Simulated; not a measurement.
# SrMn2As2: which magnetic order is lowest

A self-consistent run ends on one state, which hangs on the start. Several orders of SrMn2As2 are therefore started and their energies compared.

Program: an electronic-structure code. Level of theory: PBEsol; plane-wave spin-polarised DFT, collinear, PAW, self-consistent single point; PAW set soft_1. Results are calculated unless marked as measured.

**What experiment says.**

For SrMn2As2, trigonal, corrugated honeycomb Mn layers (Sn-flux-grown single crystal, equal domain populations assumed, 5 K), “Collinear antiferromagnetism in trigonal SrMn2As2 revealed by single-crystal neutron diffraction” (2016, arxiv:1605.02004) gives, by single-crystal neutron diffraction: moment (ordered moment per Mn, in the ab plane) 3.6 ± 0.2 μB [depends on averaging over magnetic domains with moments taken along high-symmetry …].

### 1. The starting structure

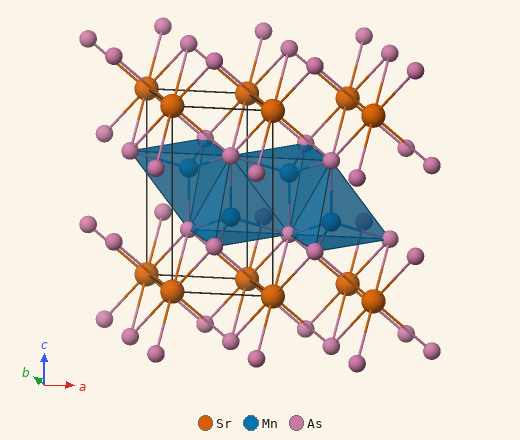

The starting structure, seen slightly off an axis (strontium orange, manganese blue, arsenic pink). 2×1×1 cells are drawn. Some periodic images of atoms are drawn too.

### 2. Order 1, typed as ferro ++

A self-consistent run from these starting moments shows which magnetic state they lead to.

All moments start parallel, the simplest order.

Contents of input.yaml:

```yaml
crystal:
  lattice:
    - [4.0763099881, 0.0, 0.0]
    - [-2.0381549941, 3.5301880034, 0.0]
    - [0.0, 0.0, 7.351467]
  atoms:
    - { symbol: Sr, position: [0.0, 0.0, 0.0] }
    - { symbol: Mn, position: [0.66666667, 0.33333333, 0.387683], spin: 3.5 }
    - { symbol: Mn, position: [0.33333333, 0.66666667, 0.612317], spin: 3.5 }
    - { symbol: As, position: [0.66666667, 0.33333333, 0.717957] }
    - { symbol: As, position: [0.33333333, 0.66666667, 0.282043] }
magnetization:
  spin_polarized: true
kpoints:
  mp_grid: { grid: [12, 12, 6] }
hamiltonian:
  xc: pbesol
  pseudopotentials: { kind: paw, paw: { folder: soft_1 }, xc_functional: pbe }
scf:
  occupations: { method: fermi_dirac, width: 0.1 }
  lower_state_search: "off"
checkpoint:
  write: ground.run
  compress: false
  write_wavefunctions: false
  write_every: 100000
```

Command:

```bash
$ dft run input.yaml --threads 4 --pin off --max-ram 8192MiB --backend cpu --events-out ev --progress --plain --runs-dir out
```

Numbers of over 12 decimals in the logs are rounded to 6 here.

The program printed:

```text
Engine: dft, aarch64-unknown-linux-gnu
Pseudopotentials: kind: paw
Pseudopotential: Sr, paw, valence charge 10, recommended cutoff 420 eV (normal), soft_1/Sr.paw
Pseudopotential: Mn, paw, valence charge 15, recommended cutoff 420 eV (normal), soft_1/Mn.paw
Pseudopotential: As, paw, valence charge 15, recommended cutoff 420 eV (normal), soft_1/As.paw
Functional definition: PBEsol
  exchange = pbesol_x
  correlation = pbesol_c
Crystal: 5 atoms, lattice volume = 105.789 Å³
Basis set: ecut = 420 eV, 2053 PW (Γ)
Bands: 47, of which v1, the nominal top of the filled ones, is band 35 counted from 1 (34 counted from 0)
Symmetry: 12 space group operations
Space group: P-3m1 (ITA 164), of the structure as read, at distance tolerance 4.7e-5 Å
Magnetic group: BNS 164.85 (UNI 1315), of the structure as read, at distance tolerance 4.7e-5 Å
k-points: 100 of 864
Non-local potential: Sr, projectors of the file, l = 0: 3, l = 1: 2, l = 2: 2
Non-local potential: Mn, projectors of the file, l = 0: 3, l = 1: 2, l = 2: 3, l = 3: 1
Non-local potential: As, projectors of the file, l = 0: 2, l = 1: 2, l = 2: 3, l = 3: 1
PAW form: soft (Blöchl's): semilocal exchange-correlation on the pseudo side does not see the compensation charge
PAW frozen core: Sr, regenerated for the run's functional, and the local potential with it (the file was generated under x = pbe(κ = 0.804, μ = 0.219515), c = pbe(β = 0.066725))
PAW frozen core: Mn, regenerated for the run's functional, and the local potential with it (the file was generated under x = pbe(κ = 0.804, μ = 0.219515), c = pbe(β = 0.066725))
PAW frozen core: As, regenerated for the run's functional, and the local potential with it (the file was generated under x = pbe(κ = 0.804, μ = 0.219515), c = pbe(β = 0.066725))
PAW one-centre angular grid: Sr, 110 points (default); XC on 64 Gauss nodes
PAW one-centre angular grid: Mn, 590 points (default); XC on 64 Gauss nodes
PAW one-centre angular grid: As, 590 points (default); XC on 64 Gauss nodes
Initial density: superposition of atomic densities (chi_scale 0.1, normalization cell, long waves kept (reshape's long-wave potential 0.12 eV rms))
Starting moments: Σ|m| = 7 μB on 2 of 5 sites
Initial wavefunctions: pseudopotential atomic-orbital guess
Functional: x = pbesol(κ = 0.804, μ = 0.123457), c = pbesol(β = 0.046)
SCF iter   1: F=—  HF=-20859.361813 eV  |F-HF|=—  |Δ(HF+E_count)|=         —  Δρ=4.98e-2 (↑3.26e-2 ↓4.98e-2)  dr2=7.64e0  dr2_m=1.85e-1  M=5.810 μB ∫|m|=6.489 μB  β_m=0.30  ethr=3.10e-3  ⟨swp⟩=8.4  Hψ=43343  notcnv=0  defer=17
preconditioner: auto → Kerker (q_TF=auto, 2.547 Å⁻¹)  [metal: Δε(μ)=0.005 eV  Ē_g=9.508 eV  σ=0.100 eV  W_gap=0.01  n_scr=34 (ndim 8)  ℏωp=20.4 eV  f_vac=0.000  D(μ)=5.44/eV (n_scr^D=36)]
spin=Collinear: Kerker preconditioning applied to the charge; magnetization (m = ρ↑ − ρ↓) channel mixes plain (no charge-response kernel on spin).
SCF iter   2: F=—  HF=-20858.515238 eV  |F-HF|=—  |Δ(HF+E_count)|=   8.47e-1  Δρ=2.07e-2 (↑2.07e-2 ↓1.63e-2)  dr2=2.96e0  dr2_m=9.55e-2  M=6.207 μB ∫|m|=6.778 μB  β_m=0.30  ethr=3.10e-3  ⟨swp⟩=3.1  Hψ=17535  notcnv=0  defer=317
SCF iter   3: F=—  HF=-20858.236091 eV  |F-HF|=—  |Δ(HF+E_count)|=   2.79e-1  Δρ=1.70e-2 (↑1.37e-2 ↓1.70e-2)  dr2=1.59e0  dr2_m=8.13e-2  M=6.154 μB ∫|m|=6.744 μB  β_m=0.30  ethr=3.10e-3  ⟨swp⟩=2.1  Hψ=11116  notcnv=0  defer=319
Mixer restart at iter 3: flushing history
spin-set hold released at iteration 3 (the charge has settled, or the pull on large starting moments outlasts its swing): the magnetisation degrees of freedom join the quasi-Newton model from the next iteration; the mixer history was flushed
SCF iter   4: F=—  HF=-20858.080073 eV  |F-HF|=—  |Δ(HF+E_count)|=   1.56e-1  Δρ=1.30e-2 (↑1.14e-2 ↓1.30e-2)  dr2=1.03e0  dr2_m=5.92e-2  M=6.122 μB ∫|m|=6.706 μB  β_m=0.58  ethr=2.27e-3  ⟨swp⟩=2.0  Hψ=10458  notcnv=0  defer=319
SCF iter   5: F=—  HF=-20857.864399 eV  |F-HF|=—  |Δ(HF+E_count)|=   2.16e-1  Δρ=8.10e-3 (↑3.18e-3 ↓8.10e-3)  dr2=1.42e-1  dr2_m=8.61e-3  M=5.918 μB ∫|m|=6.519 μB  β_m=0.56  ethr=1.47e-3  ⟨swp⟩=3.8  Hψ=16255  notcnv=0  defer=324
SCF iter   6: F=—  HF=-20857.848776 eV  |F-HF|=—  |Δ(HF+E_count)|=   1.56e-2  Δρ=5.94e-3 (↑5.94e-3 ↓2.19e-3)  dr2=8.48e-2  dr2_m=4.90e-3  M=5.912 μB ∫|m|=6.484 μB  β_m=0.64  ethr=2.02e-4  ⟨swp⟩=2.5  Hψ=16198  notcnv=0  defer=333
SCF iter   7: F=—  HF=-20857.842467 eV  |F-HF|=—  |Δ(HF+E_count)|=   6.31e-3  Δρ=1.55e-3 (↑1.19e-3 ↓1.55e-3)  dr2=5.81e-3  dr2_m=1.07e-3  M=5.830 μB ∫|m|=6.408 μB  β_m=0.64  ethr=1.21e-4  ⟨swp⟩=1.8  Hψ=10767  notcnv=0  defer=333
SCF iter   8: F=—  HF=-20857.841426 eV  |F-HF|=—  |Δ(HF+E_count)|=   1.04e-3  Δρ=1.37e-3 (↑3.90e-4 ↓1.37e-3)  dr2=4.29e-3  dr2_m=3.70e-4  M=5.794 μB ∫|m|=6.372 μB  β_m=0.72  ethr=8.31e-6  ⟨swp⟩=2.0  Hψ=14332  notcnv=0  defer=333
SCF iter   9: F=—  HF=-20857.841337 eV  |F-HF|=—  |Δ(HF+E_count)|=   8.90e-5  Δρ=5.66e-4 (↑3.43e-4 ↓5.66e-4)  dr2=1.38e-3  dr2_m=1.72e-5  M=5.774 μB ∫|m|=6.349 μB  β_m=0.71  ethr=6.13e-6  ⟨swp⟩=1.5  Hψ=11970  notcnv=0  defer=333
SCF iter  10: F=—  HF=-20857.841245 eV  |F-HF|=—  |Δ(HF+E_count)|=   9.17e-5  Δρ=1.42e-4 (↑1.42e-4 ↓1.04e-4)  dr2=5.24e-5  dr2_m=9.76e-7  M=5.772 μB ∫|m|=6.345 μB  β_m=0.85  ethr=1.97e-6  ⟨swp⟩=2.0  Hψ=10088  notcnv=0  defer=333
SCF iter  11: F=—  HF=-20857.841251 eV  |F-HF|=—  |Δ(HF+E_count)|=   5.45e-6  Δρ=3.75e-5 (↑2.90e-5 ↓3.75e-5)  dr2=6.59e-6  dr2_m=4.95e-8  M=5.770 μB ∫|m|=6.343 μB  β_m=0.93  ethr=7.48e-8  ⟨swp⟩=2.0  Hψ=11374  notcnv=0  defer=334
SCF iter  12: F=—  HF=-20857.841251 eV  |F-HF|=—  |Δ(HF+E_count)|=   1.14e-7  Δρ=1.15e-5 (↑1.15e-5 ↓1.15e-5)  dr2=7.84e-7  dr2_m=2.53e-9  M=5.770 μB ∫|m|=6.343 μB  β_m=0.96  ethr=9.41e-9  ⟨swp⟩=1.4  Hψ=9644  notcnv=0  defer=334
SCF iter  13: F=—  HF=-20857.841251 eV  |F-HF|=—  |Δ(HF+E_count)|=   9.69e-9  Δρ=6.40e-6 (↑4.53e-6 ↓6.40e-6)  dr2=2.01e-7  dr2_m=1.47e-9  M=5.770 μB ∫|m|=6.343 μB  β_m=0.96  ethr=1.12e-9  ⟨swp⟩=2.2  Hψ=11784  notcnv=0  defer=334
iter 14 met the thresholds in force, and the SCF goes on: an eigenvalue changes by 0.65 meV, over its tolerance of 0.50 meV (output.eigenvalues, Limitations)
SCF iter  14: F=-20857.841251 eV  HF=-20857.841251 eV  |F-HF|=3.11e-8  |Δ(HF+E_count)|=   1.20e-8  Δρ=2.21e-6 (↑1.62e-6 ↓2.21e-6)  dr2=3.67e-8  dr2_m=1.79e-10  M=5.770 μB ∫|m|=6.343 μB  β_m=0.98  ethr=1.43e-10  ⟨swp⟩=2.2  Hψ=17279  notcnv=0
SCF iter  15: F=-20857.841251 eV  HF=-20857.841251 eV  |F-HF|=8.94e-9  |Δ(HF+E_count)|=   2.90e-9  Δρ=1.16e-6 (↑1.16e-6 ↓1.15e-6)  dr2=9.23e-9  dr2_m=1.17e-11  M=5.770 μB ∫|m|=6.343 μB  ethr=5.24e-11  ⟨swp⟩=1.0  Hψ=19333  notcnv=0
SCF 1 converged in 15 iterations: F = -20857.841251 eV  dr2 = 9.23e-9
  greatest PAW one-centre occupation: 1.000 electrons in one spin orbital (limit 2), on the Mn atom at site 2 (counted from 0), in its partial waves of l = 0
SCF converged after 15 iterations
an eigenvalue changed by more than its tolerance at an iteration that met the thresholds in force, so the SCF went on 1 time: the last check found none over its tolerance
Magnetization: 5.7700 μB (37.8850 up, 32.1150 down)
Absolute magnetization: 6.3395 μB (∫|ρ↑−ρ↓|, with the PAW one-centre terms)
Spin contamination: 0.2177 ħ² per cell (⟨S²⟩ above its minimum at these occupations)
Per-site moments (μB) at R_I (Å): [(0.00791623, 1.293822), (2.726771, 1.001549), (2.726771, 1.001549), (-0.088975, 1.001549), (-0.088975, 1.001549)]
Free energy (F): -20857.841251 eV
Harris-Foulkes:  -20857.841251 eV  (|F-HF|=8.94e-9)
Internal energy: -20857.687431 eV  (E = F + TS)
E sigma→0 (E₀):  -20857.764341 eV
Entropy (-TS):   -0.153820 eV (-30.764 meV/atom)
Fermi energy:    10.535533 eV
--- Per-component energies (eV) ---
  E_band       = -1123.465699
  E_kinetic    = 1064.443935
  E_local      = -11021.067186  (includes V_loc(G=0)·N_el)
  E_nonlocal   = 377.175894
  E_hartree    = 5005.731207
  E_xc         = -529.533666
  E_vxc        = -579.965872  (∫ρ·V_xc dr)
  E_paw        = -9182.672407  (= ΣΔE_a)
  E_vpaw       = -975.523626  (= ΣTr[D̂ρ^β])
  E_aug_tail   = 0.000155  (compensation charges beyond the density's cutoff)
  E_ewald      = -6574.171872
  E_core_change = 2.406510  (= ΣΔE_core)
  E_smearing   = -0.153820  (= −TS)
  E_closure    = 0.000000  (closes the sum)
  Σ components = -20857.841251   (vs F -20857.841251, Δ=0.00e0)
```

Run time: 16 s. Hardware: 4 threads of Arm Neoverse V2, shared host; peak memory 0.88 GiB.

In the SCF lines HF is the Harris–Foulkes energy and dr2 the Hartree energy of the density residual, in eV; the loop may stop once dr2 is under the threshold and the program's other checks hold. Hψ counts applications of the Hamiltonian.

Site moment by atom:

| atom | site moment (μB) |
| --- | --- |
| Sr1 | 0.01 |
| Mn2 | 2.73 |
| Mn3 | 2.73 |
| As4 | -0.09 |
| As5 | -0.09 |

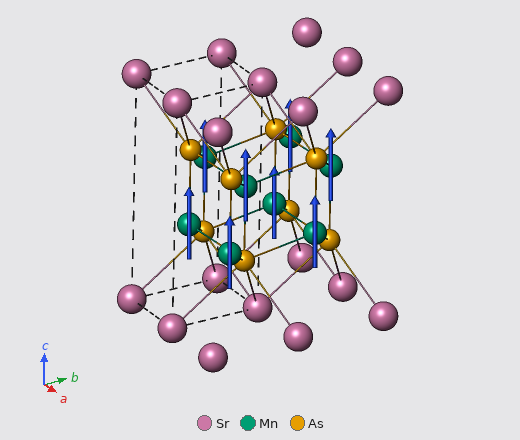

Site moment as arrows, the longest 2.73 μB. Up and down stand for the sign. Arrows give size and sign along the axis of quantisation, drawn up and down the page. Bonds to atoms that aren't drawn are left out. 2×2×1 cells are drawn. Some periodic images of atoms are drawn too.

The run ends ferromagnetic, with moments up to 2.73 μB.

### 3. Run 2 (antiferro +−)

Opposed moments come next; the k mesh has the same density, so that energies compare.

input.yaml: that of step 2 with these lines changed.

```diff
@@ -8,3 +8,3 @@
     - { symbol: Mn, position: [0.66666667, 0.33333333, 0.387683], spin: 3.5 }
-    - { symbol: Mn, position: [0.33333333, 0.66666667, 0.612317], spin: 3.5 }
+    - { symbol: Mn, position: [0.33333333, 0.66666667, 0.612317], spin: -3.5 }
     - { symbol: As, position: [0.66666667, 0.33333333, 0.717957] }
```

The program printed:

```text
[...]
Crystal: 5 atoms, lattice volume = 105.789 Å³
Basis set: ecut = 420 eV, 2053 PW (Γ)
Bands: 47, of which v1, the nominal top of the filled ones, is band 35 counted from 1 (34 counted from 0)
Symmetry: 6 space group operations
[...]
k-points: 100 of 864 (time reversal used)
[...]
Starting moments: Σ|m| = 7 μB on 2 of 5 sites
Starting magnetic order: antiferromagnet; an inversion exchanges its spin sublattices: spin-degenerate at every k-point
[...]
SCF iter   1: F=—  HF=-20859.697745 eV  |F-HF|=—  |Δ(HF+E_count)|=         —  Δρ=3.72e-2 (↑3.71e-2 ↓3.72e-2)  dr2=6.33e0  dr2_m=4.21e-2  M=-0.000 μB ∫|m|=6.899 μB  β_m=0.30  ethr=3.10e-3  ⟨swp⟩=8.0  Hψ=44455  notcnv=0  defer=39
[...]
SCF iter  15: F=-20858.326611 eV  HF=-20858.326611 eV  |F-HF|=1.35e-8  |Δ(HF+E_count)|=   2.57e-8  Δρ=1.24e-6 (↑1.08e-6 ↓1.24e-6)  dr2=1.44e-8  dr2_m=8.44e-11  M=-0.000 μB ∫|m|=7.534 μB  ethr=1.43e-10  ⟨swp⟩=3.0  Hψ=19038  notcnv=0
SCF 1 converged in 15 iterations: F = -20858.326611 eV  dr2 = 1.44e-8
[...]
SCF converged after 15 iterations
Magnetization: -0.0000 μB (35.0000 up, 35.0000 down)
Absolute magnetization: 7.5361 μB (∫|ρ↑−ρ↓|, with the PAW one-centre terms)
[...]
Per-site moments (μB) at R_I (Å): [(-1.8588509955179617e-8, 1.293822), (3.260926, 1.001549), (-3.260927, 1.001549), (0.016667, 1.001549), (-0.016666, 1.001549)]
Free energy (F): -20858.326611 eV
[...]
Internal energy: -20858.247756 eV  (E = F + TS)
E sigma→0 (E₀):  -20858.287183 eV
Entropy (-TS):   -0.078855 eV (-15.771 meV/atom)
Fermi energy:    10.738298 eV
[...]
```

It took 25 s on 4 threads; peak memory 0.9 GiB.

Site moment by atom:

| atom | site moment (μB) |
| --- | --- |
| Sr1 | 0.00 |
| Mn2 | 3.26 |
| Mn3 | -3.26 |
| As4 | 0.02 |
| As5 | -0.02 |

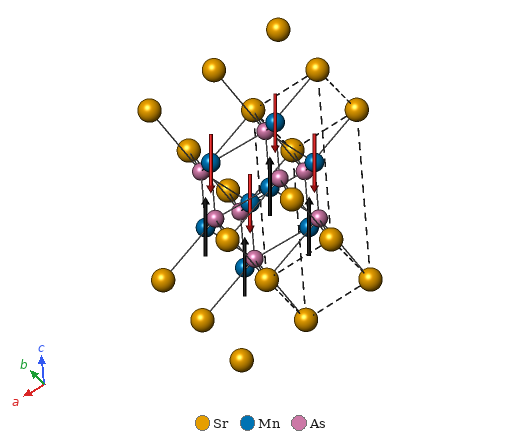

Site moment as arrows, the longest 3.26 μB. Up and down stand for the sign. Arrows give size and sign along the axis of quantisation, drawn up and down the page. The two directions have two colours. Bonds to atoms that aren't drawn are left out. 2×2×1 cells are drawn. Some periodic images of atoms are drawn too.

The run ends antiferromagnetic, with moments up to 3.26 μB, 97.1 meV an atom below the first run in free energy.

### 4. Order 3, typed as antiferro q=(0,0,1/2) +−−+

Wavevectors q are in fractions of the reciprocal vectors of the first cell as typed.

The cell is doubled to 10 atoms to hold this order.

input.yaml, the sections that differ from step 3:

```yaml
crystal:
  lattice:
    - [4.0763099881, 0.0, 0.0]
    - [-2.0381549941, 3.5301880034, 0.0]
    - [0.0, 0.0, 14.702934]
  atoms:
    - { symbol: Sr, position: [0.0, 0.0, 0.0] }
    - { symbol: Sr, position: [0.0, 0.0, 0.5] }
    - { symbol: Mn, position: [0.66666667, 0.33333333, 0.1938415], spin: 3.5 }
    - { symbol: Mn, position: [0.66666667, 0.33333333, 0.6938415], spin: -3.5 }
    - { symbol: Mn, position: [0.33333333, 0.66666667, 0.3061585], spin: -3.5 }
    - { symbol: Mn, position: [0.33333333, 0.66666667, 0.8061585], spin: 3.5 }
    - { symbol: As, position: [0.66666667, 0.33333333, 0.3589785] }
    - { symbol: As, position: [0.66666667, 0.33333333, 0.8589785] }
    - { symbol: As, position: [0.33333333, 0.66666667, 0.1410215] }
    - { symbol: As, position: [0.33333333, 0.66666667, 0.6410215] }
kpoints:
  mp_grid: { grid: [12, 12, 3] }
# magnetization, hamiltonian, scf, checkpoint: as in step 3
```

The program printed:

```text
[...]
Crystal: 10 atoms, lattice volume = 211.577 Å³
Basis set: ecut = 420 eV, 4129 PW (Γ)
Bands: 93, of which v1, the nominal top of the filled ones, is band 70 counted from 1 (69 counted from 0)
Symmetry: 12 space group operations
[...]
k-points: 50 of 432
[...]
Starting moments: Σ|m| = 14 μB on 4 of 10 sites
[...]
Per-site moments (μB) at R_I (Å): [(0.00388672, 1.293822), (-0.00388672, 1.293822), (3.268172, 1.001549), (-3.268172, 1.001549), (-3.268172, 1.001549), (3.268172, 1.001549), (0.015982, 1.001549), (-0.015982, 1.001549), (-0.015982, 1.001549), (0.015982, 1.001549)]
Free energy (F): -41716.615188 eV
[...]
Internal energy: -41716.461903 eV  (E = F + TS)
E sigma→0 (E₀):  -41716.538545 eV
Entropy (-TS):   -0.153285 eV (-15.328 meV/atom)
Fermi energy:    10.704155 eV
[...]
[key lines of the parts left out:]
SCF converged after 15 iterations
Magnetization: 0.0000 μB (70.0000 up, 70.0000 down)
```

Run time: 14 s. Hardware: 4 threads; peak memory 1.5 GiB; 55 s of CPU time.

Site moment by atom:

| atom | site moment (μB) |
| --- | --- |
| Sr1 | 0.00 |
| Sr2 | 0.00 |
| Mn3 | 3.27 |
| Mn4 | -3.27 |
| Mn5 | -3.27 |
| Mn6 | 3.27 |
| As7 | 0.02 |
| As8 | -0.02 |
| As9 | -0.02 |
| As10 | 0.02 |

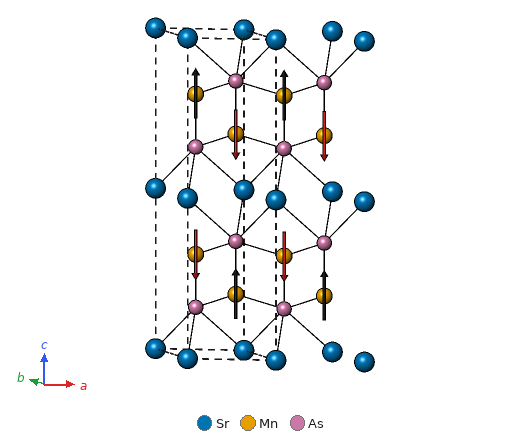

Site moment as arrows, the longest 3.27 μB. Up and down stand for the sign. Arrows give size and sign along the axis of quantisation, drawn up and down the page. The two directions have two colours. Bonds to atoms that aren't drawn are left out. 2×1×1 cells are drawn. Some periodic images of atoms are drawn too.

The run ends antiferromagnetic, with moments up to 3.27 μB, 93.3 meV an atom below the first run in free energy.

[end of part 1 of 2]

[Logs and program files are shortened in this print: banners, set-up blocks, solver, clock and traceback lines can be left out without a mark of their own.]

[Logs are printed without paths, hosts, clocks, repeated set-up lines and the standing remarks that a program may print on its own settings, such as how far it seeks lower states.]

[Hosts, paths, dates, database ids (printed as entryN), source tags and the programs' standing remarks are cut or masked in the printed files.]

[Where a cell is said to come from a database of computed structures, the database is the Materials Project.]
